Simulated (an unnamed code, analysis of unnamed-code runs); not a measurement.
# Migration in B (R-3m): H_i hop between interstitial places, charge +1, part 3 of 4

How high is the barrier when H changes place in B (R-3m)? The case: H_i hop between interstitial places, charge +1, in a cell of 96 host atoms with 1 H put in.

unnamed code; plane-wave PAW DFT, PBEsol; nudged elastic band between two relaxed defect structures at fixed charge in a uniform background; PAW set soft_1.

So far. Step 2 (Relaxation of the start point, charge +1): Among the atoms that came to bonding distance: B13–H97 1.27 Å (from 2.01); B53–H97 1.27 Å (from 1.94). Step 3 (Relaxation of the end point, charge +1): Among the atoms that came to bonding distance: B26–H97 1.27 Å (from 2.01); B54–H97 1.27 Å (from 1.94).

### Step 4. Nudged elastic band, charge +1

5 movable images are laid between the ends on a pair-potential path, which keeps atoms from colliding in the first guess. Each image feels the true force across the path and a spring force along it. The highest image is set to climb to the top of the path.

This step: plane-wave PAW DFT, PBEsol; nudged elastic band between two relaxed defect structures at fixed charge in a uniform background; PAW set soft_1.

qp1.neb/input.yaml reads:

```yaml
crystal:
  lattice:
    - [4.87628785, 2.8153261, 8.33286617]
    - [-4.87628785, 2.8153261, 8.33286617]
    - [0.0, -5.63065221, 8.33286617]
  atoms:
    - { symbol: B, position: [0.00729541, 0.32552376, 0.00538274] }
    - { symbol: B, position: [0.0066962, 0.0022337, 0.32621492] }
    - { symbol: B, position: [0.32777291, 0.00426386, 0.00554127] }
    - { symbol: B, position: [0.17448774, 0.49638855, 0.49397034] }
    - { symbol: B, position: [0.4953617, 0.17307171, 0.49334005] }
    - { symbol: B, position: [0.4952285, 0.49432188, 0.17289708] }
    - { symbol: B, position: [0.11207196, 0.31499812, 0.10930526] }
    - { symbol: B, position: [0.11437604, 0.10426884, 0.31164569] }
    - { symbol: B, position: [0.31738754, 0.10839796, 0.11015326] }
    - { symbol: B, position: [0.18909099, 0.39441693, 0.38625913] }
    - { symbol: B, position: [0.39147388, 0.18354927, 0.3885417] }
    - { symbol: B, position: [0.39062152, 0.39010472, 0.18335492] }
    - { symbol: B, position: [0.00896332, 0.33418419, 0.50484694] }
    - { symbol: B, position: [0.00747008, 0.00580866, 0.82556963] }
    - { symbol: B, position: [0.32728654, 0.00523636, 0.50467707] }
    - { symbol: B, position: [0.17522107, 0.49367437, 0.99333401] }
    - { symbol: B, position: [0.49502412, 0.17281778, 0.99428657] }
    - { symbol: B, position: [0.49626572, 0.49286573, 0.67308145] }
    - { symbol: B, position: [0.11552534, 0.31513273, 0.61032434] }
    - { symbol: B, position: [0.11210141, 0.10949593, 0.81615913] }
    - { symbol: B, position: [0.31632579, 0.11047777, 0.60957128] }
    - { symbol: B, position: [0.18614368, 0.38878913, 0.88852532] }
    - { symbol: B, position: [0.38975368, 0.18375823, 0.88958608] }
    - { symbol: B, position: [0.39104162, 0.38817398, 0.68425077] }
    - { symbol: B, position: [0.00713122, 0.82589066, 0.00465566] }
    - { symbol: B, position: [0.005913, 0.51134913, 0.32399569] }
    - { symbol: B, position: [0.32765406, 0.50569044, 0.00475665] }
    - { symbol: B, position: [0.17670531, 0.98727702, 0.49476931] }
    - { symbol: B, position: [0.49606365, 0.6726505, 0.49364218] }
    - { symbol: B, position: [0.49600259, 0.99281604, 0.1730791] }
    - { symbol: B, position: [0.11175848, 0.81483797, 0.10968386] }
    - { symbol: B, position: [0.11040747, 0.61452313, 0.31423752] }
    - { symbol: B, position: [0.31751593, 0.61090079, 0.10859421] }
    - { symbol: B, position: [0.18644984, 0.88412995, 0.39023105] }
    - { symbol: B, position: [0.39105372, 0.68374088, 0.38894394] }
    - { symbol: B, position: [0.3921418, 0.88763139, 0.18320938] }
    - { symbol: B, position: [0.00519707, 0.82495973, 0.50762807] }
    - { symbol: B, position: [0.00679984, 0.50488371, 0.82638709] }
    - { symbol: B, position: [0.32784092, 0.50565004, 0.50556629] }
    - { symbol: B, position: [0.17492779, 0.99301748, 0.99425479] }
    - { symbol: B, position: [0.49636269, 0.67305859, 0.99272859] }
    - { symbol: B, position: [0.4947158, 0.99407463, 0.67310183] }
    - { symbol: B, position: [0.11083815, 0.81221247, 0.6120432] }
    - { symbol: B, position: [0.11156004, 0.60958277, 0.81506988] }
    - { symbol: B, position: [0.31786146, 0.60903795, 0.61026021] }
    - { symbol: B, position: [0.18627103, 0.8885277, 0.88890954] }
    - { symbol: B, position: [0.39165949, 0.6840278, 0.88780045] }
    - { symbol: B, position: [0.38949258, 0.88948973, 0.68433554] }
    - { symbol: B, position: [0.50647146, 0.32573062, 0.00570164] }
    - { symbol: B, position: [0.50741755, 0.00483416, 0.32549527] }
    - { symbol: B, position: [0.82765634, 0.0056686, 0.00444197] }
    - { symbol: B, position: [0.67514375, 0.4927338, 0.49331247] }
    - { symbol: B, position: [0.99576706, 0.16431664, 0.49185685] }
    - { symbol: B, position: [0.99601346, 0.49338136, 0.17339123] }
    - { symbol: B, position: [0.61120272, 0.31481709, 0.11090696] }
    - { symbol: B, position: [0.61221168, 0.10969936, 0.31458344] }
    - { symbol: B, position: [0.81641822, 0.11038111, 0.10966857] }
    - { symbol: B, position: [0.68457306, 0.38909603, 0.38860097] }
    - { symbol: B, position: [0.8903538, 0.18345189, 0.38523583] }
    - { symbol: B, position: [0.89102535, 0.38821079, 0.1843786] }
    - { symbol: B, position: [0.50648178, 0.32580522, 0.50503543] }
    - { symbol: B, position: [0.50650853, 0.00544035, 0.82565498] }
    - { symbol: B, position: [0.82696467, 0.00541669, 0.50514235] }
    - { symbol: B, position: [0.67506505, 0.49317596, 0.99414272] }
    - { symbol: B, position: [0.99562846, 0.17278226, 0.9942496] }
    - { symbol: B, position: [0.99559631, 0.49315126, 0.67372809] }
    - { symbol: B, position: [0.61160223, 0.31451041, 0.60963116] }
    - { symbol: B, position: [0.61028814, 0.1100221, 0.81597345] }
    - { symbol: B, position: [0.81308176, 0.11240251, 0.60961645] }
    - { symbol: B, position: [0.68478458, 0.38858015, 0.89035639] }
    - { symbol: B, position: [0.89109348, 0.18405747, 0.88908064] }
    - { symbol: B, position: [0.89116323, 0.38615165, 0.68760316] }
    - { symbol: B, position: [0.50795098, 0.82551557, 0.00435174] }
    - { symbol: B, position: [0.50648524, 0.50558963, 0.32575327] }
    - { symbol: B, position: [0.82760835, 0.50458448, 0.00592708] }
    - { symbol: B, position: [0.6743, 0.99367796, 0.4939451] }
    - { symbol: B, position: [0.9930339, 0.67362528, 0.49551463] }
    - { symbol: B, position: [0.99508288, 0.9929449, 0.17288547] }
    - { symbol: B, position: [0.6129276, 0.81451861, 0.10903426] }
    - { symbol: B, position: [0.611801, 0.61004036, 0.31450433] }
    - { symbol: B, position: [0.81634966, 0.60919084, 0.11115284] }
    - { symbol: B, position: [0.68563765, 0.88888449, 0.38925807] }
    - { symbol: B, position: [0.88856621, 0.68639168, 0.38991967] }
    - { symbol: B, position: [0.89046894, 0.88949913, 0.18284539] }
    - { symbol: B, position: [0.50675394, 0.82576158, 0.50529362] }
    - { symbol: B, position: [0.50739099, 0.50480528, 0.82570787] }
    - { symbol: B, position: [0.82738232, 0.50505833, 0.50462536] }
    - { symbol: B, position: [0.67502188, 0.99374748, 0.99332168] }
    - { symbol: B, position: [0.99547333, 0.67281306, 0.99391848] }
    - { symbol: B, position: [0.99613891, 0.99346292, 0.67335955] }
    - { symbol: B, position: [0.61044577, 0.81546923, 0.61053961] }
    - { symbol: B, position: [0.61254154, 0.60949946, 0.81459901] }
    - { symbol: B, position: [0.81540106, 0.60806049, 0.61179354] }
    - { symbol: B, position: [0.68603332, 0.88910533, 0.88818563] }
    - { symbol: B, position: [0.89025782, 0.68312893, 0.89018068] }
    - { symbol: B, position: [0.88896877, 0.89046197, 0.68530442] }
    - { symbol: H, position: [0.09041325, 0.24931256, 0.41002018] }
total_charge: 1
basis:
  ecutwfc: 420
  xc_grid: 2
hamiltonian:
  xc: pbesol
  pseudopotentials: { kind: paw, paw: { folder: soft_1 }, xc_functional: pbe }
kpoints:
  mp_grid: { grid: [1, 1, 1], shift: [0.25, 0.25, 0.25] }
scf:
  occupations: { method: fixed }
  max_iter: 120
output:
  forces: true
neb:
  images: 5
  f_tol: 0.04
  climbing: true
  initial_path: idpp
  max_iterations: 45
  order_check: false
  final_atoms:
    - { symbol: B, position: [0.00674139, 0.32584439, 0.00254261] }
    - { symbol: B, position: [0.00733454, 0.0049742, 0.32586171] }
[... 4 atom lines left out ...]
    - { symbol: B, position: [0.1144185, 0.31127052, 0.10455864] }
    - { symbol: B, position: [0.11213909, 0.10888522, 0.31533376] }
    - { symbol: B, position: [0.31737661, 0.10972467, 0.10880422] }
    - { symbol: B, position: [0.18908684, 0.38592809, 0.39469239] }
    - { symbol: B, position: [0.39063432, 0.18297672, 0.39043655] }
    - { symbol: B, position: [0.39147508, 0.38821095, 0.18391287] }
    - { symbol: B, position: [0.00592071, 0.32360697, 0.51168881] }
[... 2 atom lines left out ...]
    - { symbol: B, position: [0.17673556, 0.49444006, 0.98755673] }
[... 9 atom lines left out ...]
    - { symbol: B, position: [0.00892483, 0.50450589, 0.33456902] }
[... 26 atom lines left out ...]
    - { symbol: B, position: [0.99603718, 0.17306496, 0.49366492] }
    - { symbol: B, position: [0.99583759, 0.49143627, 0.16467723] }
[... 42 atom lines left out ...]
    - { symbol: H, position: [0.09058784, 0.40982569, 0.24960031] }
```

The run is started by

```console
dft run input.yaml --threads 4 --pin off --max-ram 8478MiB --backend cpu --events-out ev --progress --plain --runs-dir out
```

Numbers of over 12 decimals in the logs are rounded to 6 here.

What it wrote:

```text
[...]
Warning: neb: disabling space-group detection — the band's intermediate images generally break the endpoint symmetry, so the full k-mesh is solved, and no spatial operation symmetrises the density, except that a semilocal band can use its path's symmetry [...]
[...]
parallel-image band execution: 4 concurrent image workers
NEB image 0
Crystal: 97 atoms, lattice volume = 686.379 Å³
Basis set: ecut = 420 eV, 13449 PW (Γ), exchange–correlation on 144×144×144 points (8 copies of the dense FFT grid, shifted against one another)
Bands: 241, of which v1, the nominal top of the filled ones, is band 144 counted from 1 (143 counted from 0)
Symmetry: 1 space group operations
k-points: 1
[...]
SCF iter   1: F=—  HF=-14714.572172 eV  |F-HF|=—  |Δ(HF+E_count)|=         —  Δρ=9.54e-2  dr2=9.62e1  ethr=3.10e-3  ⟨swp⟩=4.0  Hψ=990  notcnv=0  defer=93
[...]
SCF iter  10: F=-14679.452119 eV  HF=-14679.452120 eV  |F-HF|=4.32e-8  |Δ(HF+E_count)|=   4.91e-8  Δρ=1.27e-6  dr2=5.03e-8  ethr=3.47e-11  ⟨swp⟩=4.0  Hψ=665  notcnv=0
SCF 1 converged in 10 iterations: F = -14679.452119 eV  dr2 = 5.03e-8
[...]
NSCF: frozen V_eff on 1 k-points
NEB image 6
SCF iter   1: F=—  HF=-14714.572627 eV  |F-HF|=—  |Δ(HF+E_count)|=         —  Δρ=9.54e-2  dr2=9.62e1  ethr=3.10e-3  ⟨swp⟩=4.0  Hψ=990  notcnv=0  defer=93
[...]
SCF iter  10: F=-14679.452185 eV  HF=-14679.452185 eV  |F-HF|=4.36e-8  |Δ(HF+E_count)|=   4.79e-8  Δρ=1.27e-6  dr2=5.08e-8  ethr=3.47e-11  ⟨swp⟩=4.0  Hψ=666  notcnv=0
SCF 2 converged in 10 iterations: F = -14679.452185 eV  dr2 = 5.08e-8
[...]
NEB end point (image 0): max|allowed force component| = 1.032e-2 eV/Å (the criterion of neb.relax_end_points is 1.000e-2)
NEB end point (image 6): max|allowed force component| = 2.048e-3 eV/Å (the criterion of neb.relax_end_points is 1.000e-2)
NEB image 1
SCF iter   1: F=—  HF=-14714.315745 eV  |F-HF|=—  |Δ(HF+E_count)|=         —  Δρ=9.53e-2  dr2=9.67e1  ethr=3.10e-3  ⟨swp⟩=4.0  Hψ=990  notcnv=0  defer=93
[...]
SCF iter  10: F=-14679.065973 eV  HF=-14679.065973 eV  |F-HF|=3.87e-8  |Δ(HF+E_count)|=   5.06e-8  Δρ=1.25e-6  dr2=4.62e-8  ethr=3.47e-11  ⟨swp⟩=4.0  Hψ=664  notcnv=0
SCF 3 converged in 10 iterations: F = -14679.065973 eV  dr2 = 4.62e-8
NEB image 2
SCF iter   1: F=—  HF=-14713.978479 eV  |F-HF|=—  |Δ(HF+E_count)|=         —  Δρ=9.54e-2  dr2=9.73e1  ethr=3.10e-3  ⟨swp⟩=4.0  Hψ=990  notcnv=0  defer=94
[...]
SCF iter  10: F=-14678.591126 eV  HF=-14678.591126 eV  |F-HF|=4.55e-8  |Δ(HF+E_count)|=   4.95e-8  Δρ=1.41e-6  dr2=5.48e-8  ethr=3.47e-11  ⟨swp⟩=4.0  Hψ=663  notcnv=0
SCF 4 converged in 10 iterations: F = -14678.591126 eV  dr2 = 5.48e-8
NEB image 3
SCF iter   1: F=—  HF=-14713.855538 eV  |F-HF|=—  |Δ(HF+E_count)|=         —  Δρ=9.54e-2  dr2=9.75e1  ethr=3.10e-3  ⟨swp⟩=4.0  Hψ=990  notcnv=0  defer=94
[...]
SCF iter  10: F=-14678.414916 eV  HF=-14678.414916 eV  |F-HF|=4.37e-8  |Δ(HF+E_count)|=   6.06e-8  Δρ=1.37e-6  dr2=5.29e-8  ethr=3.47e-11  ⟨swp⟩=4.0  Hψ=637  notcnv=0
SCF 5 converged in 10 iterations: F = -14678.414916 eV  dr2 = 5.29e-8
NEB image 4
SCF iter   1: F=—  HF=-14713.978783 eV  |F-HF|=—  |Δ(HF+E_count)|=         —  Δρ=9.54e-2  dr2=9.73e1  ethr=3.10e-3  ⟨swp⟩=4.0  Hψ=990  notcnv=0  defer=94
[...]
SCF iter  10: F=-14678.591206 eV  HF=-14678.591206 eV  |F-HF|=4.49e-8  |Δ(HF+E_count)|=   4.93e-8  Δρ=1.41e-6  dr2=5.44e-8  ethr=3.47e-11  ⟨swp⟩=4.0  Hψ=666  notcnv=0
SCF 6 converged in 10 iterations: F = -14678.591206 eV  dr2 = 5.44e-8
NEB image 5
SCF iter   1: F=—  HF=-14714.315960 eV  |F-HF|=—  |Δ(HF+E_count)|=         —  Δρ=9.53e-2  dr2=9.67e1  ethr=3.10e-3  ⟨swp⟩=4.0  Hψ=989  notcnv=0  defer=94
[...]
SCF iter  10: F=-14679.065800 eV  HF=-14679.065800 eV  |F-HF|=3.90e-8  |Δ(HF+E_count)|=   5.07e-8  Δρ=1.26e-6  dr2=4.65e-8  ethr=3.47e-11  ⟨swp⟩=4.0  Hψ=666  notcnv=0
SCF 7 converged in 10 iterations: F = -14679.065800 eV  dr2 = 4.65e-8
NEB iter   1: max|band force component| = 2.007e0 eV/Å  barrier→ = 1.0372 eV  barrier← = 1.0373 eV  Δτ_max = 0.2000 Å  (70 SCF iters)
[... from here on, the SCF cycles and remarks between the steps are left out ...]
NEB iter   2: max|band force component| = 1.029e0 eV/Å  barrier→ = 0.6124 eV  barrier← = 0.6124 eV  Δτ_max = 0.2000 Å  (35 SCF iters)
NEB iter   3: max|band force component| = 7.151e-1 eV/Å  barrier→ = 0.4464 eV  barrier← = 0.4465 eV  Δτ_max = 0.2000 Å  (35 SCF iters)
NEB iter   4: max|band force component| = 6.284e-1 eV/Å  barrier→ = 0.3556 eV  barrier← = 0.3557 eV  Δτ_max = 0.2000 Å  (33 SCF iters)
NEB iter   5: max|band force component| = 7.794e-1 eV/Å  barrier→ = 0.2650 eV  barrier← = 0.2650 eV  Δτ_max = 0.1012 Å  (35 SCF iters)
NEB iter   6: max|band force component| = 2.801e-1 eV/Å  barrier→ = 0.2430 eV  barrier← = 0.2431 eV  CI = image 3  Δτ_max = 0.0521 Å  (30 SCF iters)
NEB iter   7: max|band force component| = 1.016e-1 eV/Å  barrier→ = 0.2386 eV  barrier← = 0.2386 eV  CI = image 3  Δτ_max = 0.0073 Å  (28 SCF iters)
NEB iter   8: max|band force component| = 2.135e-2 eV/Å  barrier→ = 0.2383 eV  barrier← = 0.2384 eV  CI = image 3  Δτ_max = 0.0000 Å  (22 SCF iters)
SCF converged after 4 iterations
Free energy (F): -14679.213770 eV
[...]
Internal energy: -14679.213770 eV  (E = F + TS)
E sigma→0 (E₀):  -14679.213770 eV
Fermi energy:    9.169779 eV
[...]
--- Forces (eV/Å), atoms counted from 1 ---
  atom   1  B      0.00054057     0.00025052    -0.00022380
  atom   2  B      0.00051268     0.00036911    -0.00011807
  [... 4 atoms left out ...]
  atom   7  B     -0.00055798     0.00055522     0.00032407
  atom   8  B      0.00030408    -0.00063760     0.00026179
  [... 1 atom left out ...]
  atom  10  B      0.00012287     0.00030945     0.00277514
  atom  11  B      0.00037090     0.00176384     0.00104339
  atom  12  B      0.00175690    -0.00033812     0.00108945
  atom  13  B     -0.00209737    -0.00182023    -0.00075283
  [... 12 atoms left out ...]
  atom  26  B     -0.00265577     0.00034122    -0.00143069
  [... 26 atoms left out ...]
  atom  53  B      0.00607174    -0.00680756    -0.00572890
  atom  54  B     -0.00286611     0.00828997    -0.00476788
  [... 42 atoms left out ...]
  atom  97  H     -0.00090720    -0.00053012     0.00594142
  max |Σ_I F_I| component: 1.71e-4 eV/Å
--- Band table (eV) ---
[...]
this run last wrote the band of iteration 8 to <dir>
--- NEB band (7 images, 8 band iterations, 288 SCF iterations) ---
  forward barrier  = 0.238349 eV
  backward barrier = 0.238415 eV
  climbing image's point = of an order that was not read
  energies are F+E_penalty+E_count in eV, relative to image 0
  image     s (Å)  Δ vs image 0  max|band force component| (eV/Å)
      0    0.0000      0.000000                                 —
      1    0.3953      0.015517                          8.476e-3
      2    0.7905      0.044641                          2.135e-2
  *   3    1.1858      0.238349                          8.300e-3
      4    1.5816      0.044516                          1.541e-2
      5    1.9773      0.015435                          9.738e-3
      6    2.3730     -0.000066                                 —
  climbing-image geometry (image 3):
  cell:  # Å, volume = 686.3785 Å³
    - [4.87628785, 2.8153261, 8.33286617]
    - [-4.87628785, 2.8153261, 8.33286617]
    - [0.0, -5.63065221, 8.33286617]
  atoms:
    - { symbol: B, position: [0.008343, 0.325209, 0.003573] }
    - { symbol: B, position: [0.008342, 0.003216, 0.325566] }
    - { symbol: B, position: [0.328727, 0.004405, 0.004762] }
    - { symbol: B, position: [0.175707, 0.493686, 0.494045] }
    - { symbol: B, position: [0.496511, 0.172701, 0.493602] }
    - { symbol: B, position: [0.496510, 0.493247, 0.173056] }
    - { symbol: B, position: [0.114315, 0.312313, 0.107304] }
    - { symbol: B, position: [0.114315, 0.106946, 0.312671] }
    - { symbol: B, position: [0.318474, 0.108746, 0.109104] }
    - { symbol: B, position: [0.190120, 0.389116, 0.389476] }
    - { symbol: B, position: [0.392175, 0.183238, 0.388904] }
    - { symbol: B, position: [0.392173, 0.388548, 0.183596] }
    - { symbol: B, position: [0.007301, 0.327134, 0.507346] }
    - { symbol: B, position: [0.007661, 0.005059, 0.825581] }
    - { symbol: B, position: [0.328465, 0.005280, 0.504668] }
    - { symbol: B, position: [0.176293, 0.492011, 0.993987] }
    - { symbol: B, position: [0.496494, 0.172520, 0.993462] }
    - { symbol: B, position: [0.497252, 0.492741, 0.672898] }
    - { symbol: B, position: [0.114593, 0.312832, 0.610933] }
    - { symbol: B, position: [0.112678, 0.109133, 0.815183] }
    - { symbol: B, position: [0.318152, 0.109237, 0.609778] }
    - { symbol: B, position: [0.187438, 0.388623, 0.887235] }
    - { symbol: B, position: [0.391879, 0.183114, 0.888563] }
    - { symbol: B, position: [0.391838, 0.388371, 0.684008] }
[...]
- { symbol: B, position: [0.995779, 0.671962, 0.995558] }
    - { symbol: B, position: [0.995778, 0.995203, 0.672319] }
    - { symbol: B, position: [0.612008, 0.814951, 0.610037] }
    - { symbol: B, position: [0.612008, 0.609680, 0.815307] }
    - { symbol: B, position: [0.816329, 0.610578, 0.610941] }
    - { symbol: B, position: [0.686891, 0.888339, 0.888695] }
    - { symbol: B, position: [0.891198, 0.683458, 0.889993] }
    - { symbol: B, position: [0.891197, 0.889639, 0.683815] }
    - { symbol: H, position: [0.007158, 0.351876, 0.352245] }
```

Run time: 6 min. Hardware: 4 threads of Arm Neoverse V2, shared host; peak memory 4 GiB.

The path, image by image:

```csv
image,path (Å),energy (eV),"H97: x, y, z (Å)"
0,0.000,0.0000,"-0.775, -1.352, 6.248"
1,0.395,0.0155,"-1.107, -1.272, 6.058"
2,0.791,0.0446,"-1.465, -1.284, 5.910"
3,1.186,0.2383,"-1.681, -0.973, 5.927"
4,1.582,0.0445,"-1.842, -0.629, 5.910"
5,1.977,0.0154,"-1.652, -0.325, 6.058"
6,2.373,-0.0001,"-1.557, 0.003, 6.250"
```

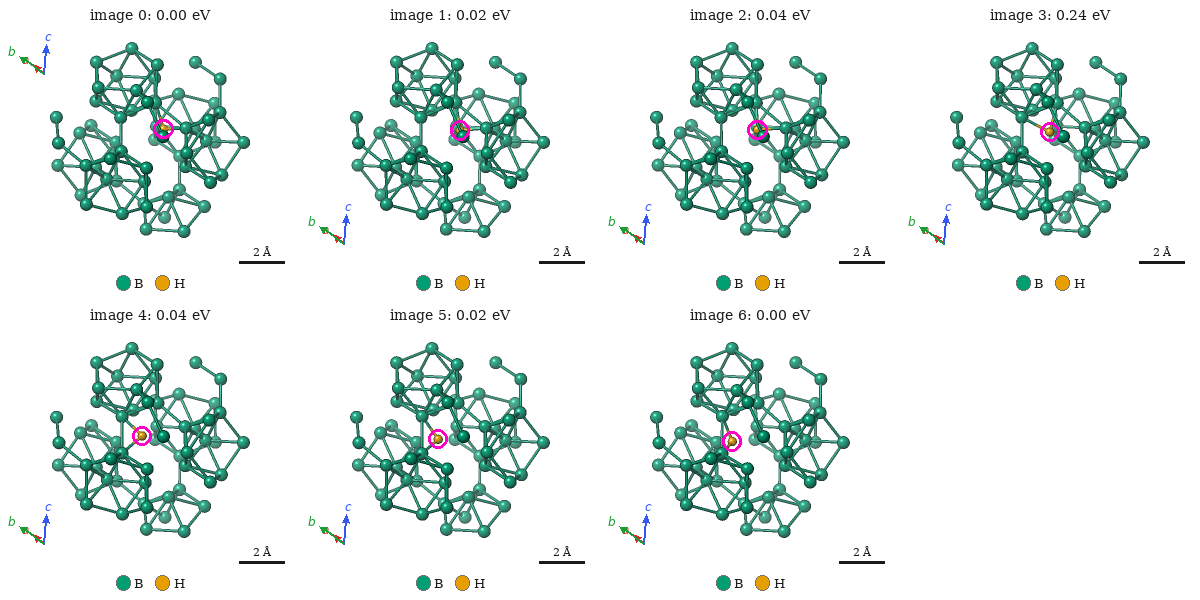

Images along the path; H97 is ringed.

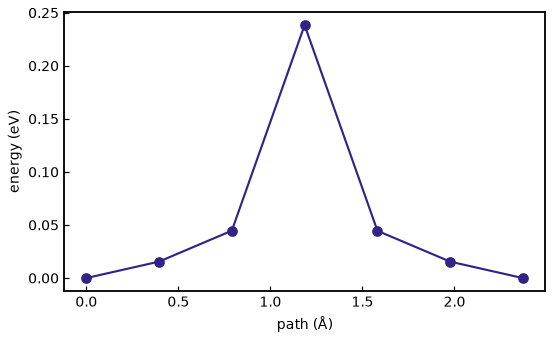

Energy along the path.

Read from the output:

| Property | Result |
| --- | --- |
| free energy | -14679.2138 eV |
| barrier forward | 0.2383 eV |
| barrier backward | 0.2384 eV |
| end less start | -6.56e-5 eV |
| hop length | 1.565 Å |

Track of the atom that was set to move:

```
image   x (Å)   y (Å)  z (Å)  nearest neighbour  distance (Å)
    0  -0.775  -1.352  6.248                  B         1.265
    1  -1.107  -1.272  6.058                  B         1.258
    2  -1.465  -1.284   5.91                  B         1.293
    3  -1.681  -0.973  5.927                  B         1.444
    4  -1.842  -0.629   5.91                  B         1.293
    5  -1.652  -0.325  6.058                  B         1.258
    6  -1.557   0.003   6.25                  B         1.265
```

The band met its tolerance of 0.04 eV/Å after 8 iterations, with image 3 on top (the start counts as 0). H97, which moves farthest between the ends, has 2 B at 1.27 Å nearest at the start and 4 B at 1.44 to 1.61 Å at the top.

[end of part 3 of 4]

[Logs are printed without paths, hosts, clocks, repeated set-up lines and the standing remarks that a program may print on its own settings, such as how far it seeks lower states.]

[Hosts, paths, dates, database ids (printed as entryN), source tags and the programs' standing remarks are cut or masked in the printed files.]
